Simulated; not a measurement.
**Dielectric function and optical constants of AlAs**

Wanted: where AlAs starts to absorb, how strongly, and its refractive index.

Main program and level: unnamed code; DFT, PBE, plane-wave PAW, default files, scalar-relativistic, independent-particle optical response without local fields.

### Step 1. Starting point

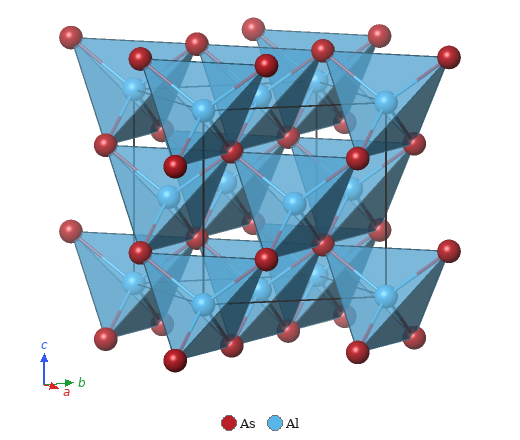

Start, viewed slightly off an axis; arsenic red, aluminium blue. This picture shows the conventional cell, with its axes. Some periodic images of atoms are drawn too.

Structure file:

```cif
data_structure
_symmetry_space_group_name_H-M 'F-43m'
_symmetry_Int_Tables_number 216
_cell_length_a 5.6608
_cell_length_b 5.6608
_cell_length_c 5.6608
_cell_angle_alpha 90.000
_cell_angle_beta 90.000
_cell_angle_gamma 90.000
_cell_volume 181.40
loop_
_atom_site_label
_atom_site_type_symbol
_atom_site_symmetry_multiplicity
_atom_site_Wyckoff_symbol
_atom_site_fract_x
_atom_site_fract_y
_atom_site_fract_z
_atom_site_occupancy
As1 As 4 c 0.25000 0.25000 0.25000 1
Al1 Al 4 a 0.00000 0.00000 0.00000 1
```

### Step 2. Ground state and bands

First the ground state: is it a metal or has it a gap?

This step: DFT, PBE, plane-wave PAW, default files, scalar-relativistic, ground state.

File input.yaml:

```yaml
crystal:
  lattice:
    - [0.0, 2.8304, 2.8304]
    - [2.8304, 0.0, 2.8304]
    - [2.8304, 2.8304, 0.0]
  atoms:
    - { symbol: As, position: [0.75, 0.75, 0.75] }
    - { symbol: Al, position: [0.0, 0.0, 0.0] }
kpoints:
  mp_grid: { grid: [7, 7, 7] }
  band_path:
    path:
      - [[0.0, 0.0, 0.0], [0.5, 0.0, 0.5], [0.5, 0.25, 0.75], [0.375, 0.375, 0.75], [0.0, 0.0, 0.0], [0.5, 0.5, 0.5], [0.625, 0.25, 0.625], [0.5, 0.25, 0.75], [0.5, 0.5, 0.5], [0.375, 0.375, 0.75]]
      - [[0.625, 0.25, 0.625], [0.5, 0.0, 0.5]]
    npoints: 7
scf:
  occupations: { method: fermi_dirac, width: 0.05 }
  n_extra_bands: 6
hamiltonian:
  xc: pbe
  pseudopotentials: { kind: paw }
output:
  forces: true
  stress: true
  populations: true
  write_bands: true
  write_density: true
  write_potential: true
  elf: true
  volumetric_format: npy
```

Launch:

```bash
$ dft run input.yaml --threads 4 --pin off --max-ram 8192MiB --backend cpu --events-out ev --progress --plain --runs-dir out
```

Numbers of over 12 decimals in the logs are rounded to 6 here.

The program printed:

```text
scf.n_extra_bands = 6 over 9 filled bands (N_el = 18.0): the run solves 15 bands
Engine: dft, aarch64-unknown-linux-gnu
Pseudopotentials: kind: paw
Pseudopotential: As, paw, valence charge 15, recommended cutoff 420 eV (normal), As.paw
Pseudopotential: Al, paw, valence charge 3, recommended cutoff 420 eV (normal), Al.paw
Functional definition: PBE
  parameter kappa = 0.804
  parameter beta = 0.066725
  exchange = pbe_x(kappa = kappa, mu = beta*pi^2/3)
  correlation = pbe_c(beta = beta)
Crystal: 2 atoms, lattice volume = 45.350 Å³
Basis set: ecut = 420 eV, 893 PW (Γ), exchange–correlation on 54×54×54 points (8 copies of the dense FFT grid, shifted against one another)
Bands: 15, of which v1, the nominal top of the filled ones, is band 9 counted from 1 (8 counted from 0)
Symmetry: 24 space group operations
Space group: F-43m (ITA 216), of the structure as read, at distance tolerance 3.6e-5 Å
k-points: 20 of 343 (time reversal used)
Non-local potential: As, projectors of the file, l = 0: 2, l = 1: 2, l = 2: 3, l = 3: 1
Non-local potential: Al, projectors of the file, l = 0: 2, l = 1: 2, l = 2: 1
PAW form: soft (Blöchl's): semilocal exchange-correlation on the pseudo side does not see the compensation charge
PAW one-centre angular grid: As, 590 points (default); XC on 64 Gauss nodes
PAW one-centre angular grid: Al, 110 points (default); XC on 64 Gauss nodes
Initial density: superposition of atomic densities (neutral atoms: chi_scale 0, normalization atom), corrected by the library's trained network
Initial wavefunctions: pseudopotential atomic-orbital guess
Functional: x = pbe(κ = 0.804, μ = 0.219515), c = pbe(β = 0.066725)
SCF iter   1: F=—  HF=-5394.599647 eV  |F-HF|=—  |Δ(HF+E_count)|=         —  Δρ=1.56e-3  dr2=1.97e-3  ethr=1.77e-3  ⟨swp⟩=5.5  Hψ=1701  notcnv=0
preconditioner: auto → none  [insulator: Δε(μ)=1.530 eV  Ē_g=11.415 eV  σ=0.050 eV  W_gap=1.00  n_scr=14 (ndim 8)  ℏωp=15.6 eV  f_vac=0.006  D(μ)=0.00/eV (n_scr^D=0)  ε∞_Penn≈2.9]
SCF iter   2: F=—  HF=-5394.598881 eV  |F-HF|=—  |Δ(HF+E_count)|=   7.66e-4  Δρ=4.78e-4  dr2=1.10e-4  ethr=1.10e-5  ⟨swp⟩=1.6  Hψ=497  notcnv=0  defer=6
SCF iter   3: F=—  HF=-5394.598921 eV  |F-HF|=—  |Δ(HF+E_count)|=   3.99e-5  Δρ=1.83e-4  dr2=9.33e-6  ethr=6.12e-7  ⟨swp⟩=2.0  Hψ=340  notcnv=0  defer=6
SCF iter   4: F=—  HF=-5394.598888 eV  |F-HF|=—  |Δ(HF+E_count)|=   3.25e-5  Δρ=3.99e-5  dr2=1.06e-6  ethr=5.18e-8  ⟨swp⟩=2.0  Hψ=450  notcnv=0  defer=6
iter 5 did not close the SCF: its close was put off for the readings that it lacked (scf_convergence_deferred on its scf_iter line)
SCF iter   5: F=-5394.598887 eV  HF=-5394.598887 eV  |F-HF|=4.36e-8  |Δ(HF+E_count)|=   8.78e-7  Δρ=1.28e-5  dr2=3.85e-8  ethr=5.90e-9  ⟨swp⟩=2.0  Hψ=450  notcnv=0  defer=6
SCF iter   6: F=-5394.598887 eV  HF=-5394.598887 eV  |F-HF|=7.84e-10  |Δ(HF+E_count)|=   5.42e-8  Δρ=1.31e-6  dr2=7.73e-10  ethr=2.14e-10  ⟨swp⟩=8.1  Hψ=1741  notcnv=0
SCF 1 converged in 6 iterations: F = -5394.598887 eV  dr2 = 7.73e-10
  greatest PAW one-centre occupation: 0.999 electrons in one spin orbital (limit 2), on the As atom at site 0 (counted from 0), in its partial waves of l = 2
NSCF: frozen V_eff on 72 k-points
SCF converged after 6 iterations
Free energy (F): -5394.598887 eV
Harris-Foulkes:  -5394.598887 eV  (|F-HF|=7.84e-10)
Internal energy: -5394.598887 eV  (E = F + TS)
E sigma→0 (E₀):  -5394.598887 eV
Fermi energy:    7.131431 eV
--- Per-component energies (eV) ---
  E_band       = -266.267327
  E_kinetic    = 126.828359
  E_local      = -2113.648514  (includes V_loc(G=0)·N_el)
  E_nonlocal   = -659.941400
  E_hartree    = 1130.690488
  E_xc         = -119.116038
  E_vxc        = -108.463233  (∫ρ·V_xc dr)
  E_paw        = -2303.075730  (= ΣΔE_a)
  E_vpaw       = 227.577927  (= ΣTr[D̂ρ^β])
  E_aug_tail   = 0.000006  (compensation charges beyond the density's cutoff)
  E_ewald      = -1456.336059
  E_smearing   = -0.000000  (= −TS)
  E_closure    = 0.000000  (closes the sum)
  Σ components = -5394.598887   (vs F -5394.598887, Δ=0.00e0)
--- Forces (eV/Å), atoms counted from 1 ---
  atom   1  As     0.00000000    -0.00000000    -0.00000000
  atom   2  Al    -0.00000000     0.00000000     0.00000000
  max |Σ_I F_I| component: 2.12e-16 eV/Å
--- Stress (GPa, compression-positive) ---
        2.589251      -0.000000      -0.000000
       -0.000000       2.589251       0.000000
        0.000000       0.000000       2.589251
  P = ⅓ Tr σ = 2.5893 GPa (25.893 kbar)
--- Band table (eV; the first three rows and the last of 20) ---
  k-point 0: bands = [... 5 lower, -5.4950, 6.3686, 6.3686, 6.3686, 8.4223, 10.6710, 10.6710, 10.6710, ... 2 higher]
  k-point 1: bands = [... 5 lower, -5.2966, 4.6590, 6.1664, 6.1664, 9.2014, 11.0193, 11.0193, 11.2654, ... 2 higher]
  k-point 2: bands = [... 5 lower, -4.7638, 2.4867, 5.8069, 5.8069, 8.8799, 11.2936, 11.2936, 13.3445, ... 2 higher]
  k-point 19: bands = [... 5 lower, -3.5528, 1.2906, 2.9959, 4.0624, 9.8868, 11.9177, 12.7044, 13.1977, ... 2 higher]
--- Löwdin populations: 2 sites ---
  site symbol       q [e]
     0     As     15.3494
     1     Al      2.5990
  spilling = 0.002867 (of n_electrons = 18.000000)
```

Elapsed: 1.2 s, on 4 threads of Arm Neoverse V1, shared host; peak memory 0.31 GiB.

The column dr2 measures how far the density is from self-consistency, as an energy; F and HF (Harris–Foulkes) agree once it is small.

Read-outs, printed or worked out from the files:

```
free energy                  : -5394.5989 eV
Fermi energy                 : 7.131 eV
gap by band count            : 1.554 eV
electrons                    : 18
symmetry operations          : 24
pressure                     : 2.589 GPa
volume                       : 45.35 Å³
gap on the path              : 1.444 eV
least direct gap on the path : 2.054 eV
```

There is a gap, 1.44 eV on the path, so no carriers' term is needed. The cell is left with a pressure of 2.6 GPa, as it stands unrelaxed at this level.

The electronic bands at the labelled points (eV, zero at the Fermi level; v1 is the highest filled band, c1 the lowest empty one):

```csv
point,v4,v3,v2,v1,c1,c2,c3,c4
Γ,-12.63,-0.76,-0.76,-0.76,1.29,3.54,3.54,3.54
X,-10.66,-6.18,-2.93,-2.93,0.68,1.54,9.56,9.56
W,-10.63,-5.84,-3.93,-3.58,3.57,4.89,4.95,5.30
K,-10.69,-5.93,-4.17,-2.56,1.48,4.22,7.42,7.57
Γ,-12.63,-0.76,-0.76,-0.76,1.29,3.54,3.54,3.54
L,-11.21,-6.32,-1.58,-1.58,1.39,3.93,3.93,6.99
U,-10.69,-5.93,-4.17,-2.56,1.48,4.22,7.42,7.57
W,-10.63,-5.84,-3.93,-3.58,3.57,4.89,4.95,5.30
L,-11.21,-6.32,-1.58,-1.58,1.39,3.93,3.93,6.99
K,-10.69,-5.93,-4.17,-2.56,1.48,4.22,7.42,7.57
jump to U,-10.69,-5.93,-4.17,-2.56,1.48,4.22,7.42,7.57
X,-10.66,-6.18,-2.93,-2.93,0.68,1.54,9.56,9.56
```

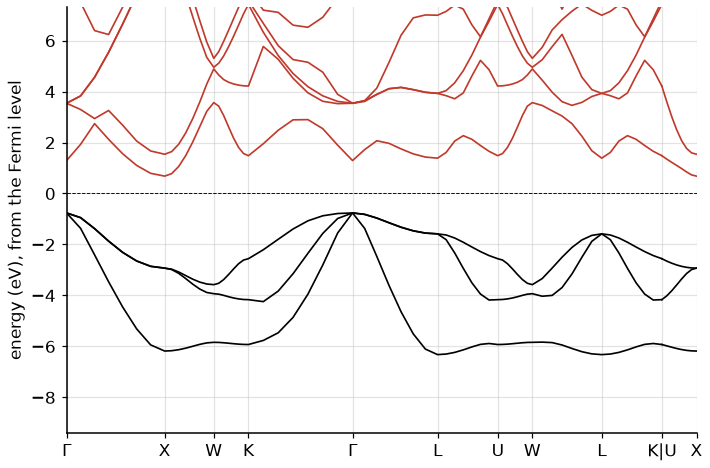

Electronic bands along the path; lines of filled and empty bands in two colours.

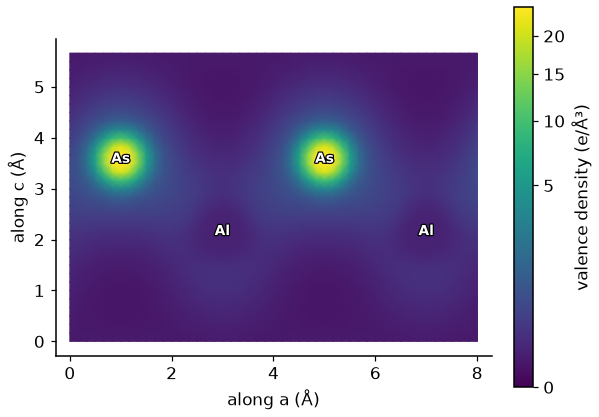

Valence density in the ac plane of a cell with a along [110], b along [-110] and c along [001] of the cube at fractional y = 0.000, with atoms of As and Al within 0.2 Å of it. It is the smooth field of the valence electrons, not physical close to the nuclei. The map starts off the cell's origin, so that atoms lie inside it. The colour scale is stretched toward low values.

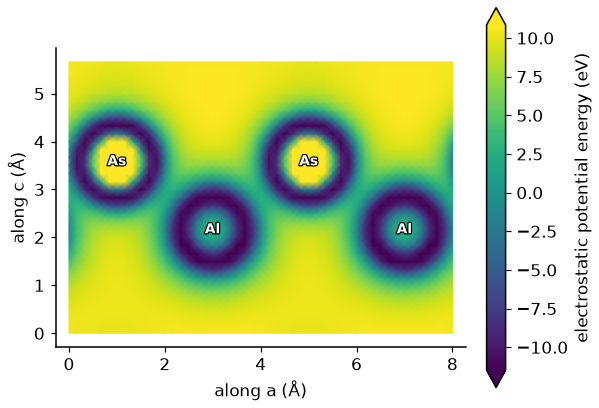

Electrostatic potential energy in the ac plane of a cell with a along [110], b along [-110] and c along [001] of the cube at fractional y = 0.000, with atoms of As and Al within 0.2 Å of it. With pseudopotentials it is smooth inside the atoms' cores, unlike the true potential. The map starts off the cell's origin, so that atoms lie inside it.

### Step 3. Spectrum

With the density converged, the vertical transitions are summed over the zone.

This step: DFT, PBE, plane-wave PAW, default files, scalar-relativistic, independent-particle optical response without local fields.

input.yaml, the sections that differ from step 2:

```yaml
kpoints:
  mp_grid: { grid: [7, 7, 7] }
scf:
  occupations: { method: fixed }
output:
  optics:
    e_range: [0, 20]
    de: 0.05
    sigma: 0.1
    nscf_kmesh: { grid: [10, 10, 10] }
    bands: { spectra_wanted_up_to: 20 }
# crystal, hamiltonian: as in step 2
```

The program printed:

```text
[...]
Crystal: 2 atoms, lattice volume = 45.350 Å³
Basis set: ecut = 420 eV, 893 PW (Γ)
Bands: 13, of which v1, the nominal top of the filled ones, is band 9 counted from 1 (8 counted from 0)
Symmetry: 24 space group operations
[...]
k-points: 20 of 343 (time reversal used)
[...]
SCF iter   1: F=—  HF=-5394.599660 eV  |F-HF|=—  |Δ(HF+E_count)|=         —  Δρ=1.58e-3  dr2=2.09e-3  ethr=1.77e-3  ⟨swp⟩=4.8  Hψ=1340  notcnv=0  defer=34
[...]
SCF iter   7: F=-5394.598939 eV  HF=-5394.598939 eV  |F-HF|=9.09e-13  |Δ(HF+E_count)|=  7.08e-10  Δρ=1.62e-7  dr2=9.09e-12  ethr=1.00e-12  ⟨swp⟩=2.0  Hψ=1037  notcnv=0
SCF 1 converged in 7 iterations: F = -5394.598939 eV  dr2 = 9.09e-12
[...]
NSCF: frozen V_eff on 47 k-points
[...]
output.optics: what the bands over the 31 summed would add to eps1, eps2 and the energy-loss function is held between a lower and an upper bound (6 Lanczos steps). eps1, eps2 and their loss function (loss_summed_bands) are given on every row as the summed bands alone make them. Along an axis, on a row where the two bounds hold the loss function to about 1 % of the greater of itself and 0.5 % of |1/eps|, its cell (loss_completed) is given, with the completed eps1 and eps2 that it is formed of (a cell that is left empty reads nan in the table and null in the record). The two bounds hold it so along every axis on all 401 rows up to 20.000 eV. [rest of the remark cut]
SCF converged after 7 iterations
Free energy (F): -5394.598939 eV
[...]
Internal energy: -5394.598939 eV  (E = F + TS)
E sigma→0 (E₀):  -5394.598939 eV
Fermi energy:    6.368549 eV
[...]
--- Band table (eV; the first three rows and the last of 20) ---
  k-point 0: bands = [... 5 lower, -5.4950, 6.3685, 6.3685, 6.3685, 8.4224, 10.6710, 10.6710, 10.6710]
  k-point 1: bands = [... 5 lower, -5.2966, 4.6590, 6.1664, 6.1664, 9.2014, 11.0193, 11.0193, 11.2654]
  k-point 2: bands = [... 5 lower, -4.7638, 2.4867, 5.8069, 5.8069, 8.8799, 11.2936, 11.2936, 13.3445]
  k-point 19: bands = [... 5 lower, -3.5528, 1.2906, 2.9958, 4.0623, 9.8868, 11.9177, 12.7044, 13.1976]
```

It took 9.1 s on 4 threads; peak memory 0.61 GiB.

Read-outs, printed or worked out from the files:

```
electronic dielectric constant ε∞, mean over x, y and z (by symmetry where fewer were run)                                                          : 9.870
absorption onset, first axis (α over 10⁴ cm⁻¹, or the direct gap if that lies higher)                                                               : 2.126 eV
main peak of Im epsilon, first axis                                                                                                                 : 4.248 eV
centre of weight of the strongest loss peak in the window                                                                                           : 16.23 eV
photocurrent from vertical transitions in a film 500 nm thick on a perfect mirror (two passes), AM1.5G, no front reflection, all carriers collected : 11.77 mA/cm²
least direct gap on the mesh                                                                                                                        : 2.054 eV
bands summed                                                                                                                                        : 31
spectra valid up to                                                                                                                                 : 27.13 eV
program's estimate of the k-sum error in Im epsilon                                                                                                 : 0.17 %
electrons in the f-sum                                                                                                                              : 8.523
```

The Im ε, any direction has structure finer than the step of the table below, so its rows give means over 1 eV, whole bins alone (the curve runs from 0 to 20 eV). Peaks (eV: height): 4.2: 43.4.

Im ε, any direction against photon energy; means over each step:

```csv
photon energy (eV),"Im ε, any direction"
1,0
2,0.284
3,6.40
4,24.2
5,14.3
6,8.50
7,4.34
8,2.78
9,1.73
10,1.13
11,0.653
12,0.449
13,0.340
14,0.302
15,0.293
16,0.208
17,0.166
18,0.177
19,0.124
```

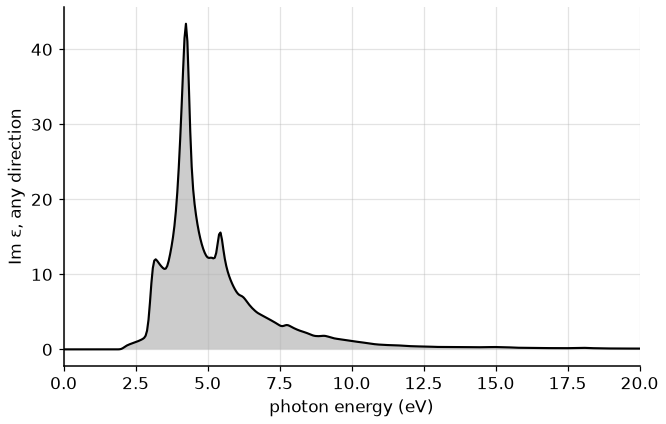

Im ε, any direction against photon energy.

(Continued in part 2 of 2.)

[Logs are printed without paths, hosts, clocks, repeated set-up lines and the standing remarks that a program may print on its own settings, such as how far it seeks lower states.]

[Hosts, paths, dates, database ids (printed as entryN), source tags and the programs' standing remarks are cut or masked in the printed files.]
